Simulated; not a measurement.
# The band structure of Cs₂PbBr₄, by element

A single layer of Cs₂PbBr₄ with a square cell, 6.1 Å from its lowest to its highest nuclei; a = 5.870 Å in the plane. Calculated with the PBE functional and spin–orbit coupling (a plane-wave cutoff of 420 eV and 6 × 6 × 1 k-points). The size of the dots shows how much of each state lies on each element, as shares of the weight projected on atoms.

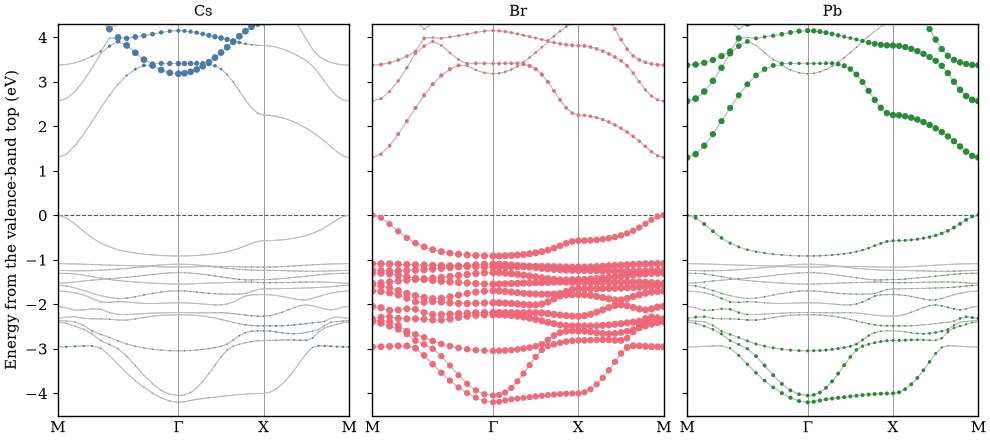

At the valence-band top, at M, 73 % of the weight lies on Br and 27 % on Pb. At the conduction-band bottom, at M, 81 % of the weight lies on Pb and 19 % on Br. Both band edges lie at M on this path. The smallest gap on the path, 1.30 eV, is a vertical one to within 0.01 eV. PBE as a rule gives too small a gap, so the measured one is probably larger.

Cost of the run (SCF and bands, PBE, spin-orbit, Cs2PbBr4, 7 atoms, k-mesh 6×6×1, cutoff 420 eV): 4 min of wall time on 4 threads of Arm Neoverse V2, shared host.
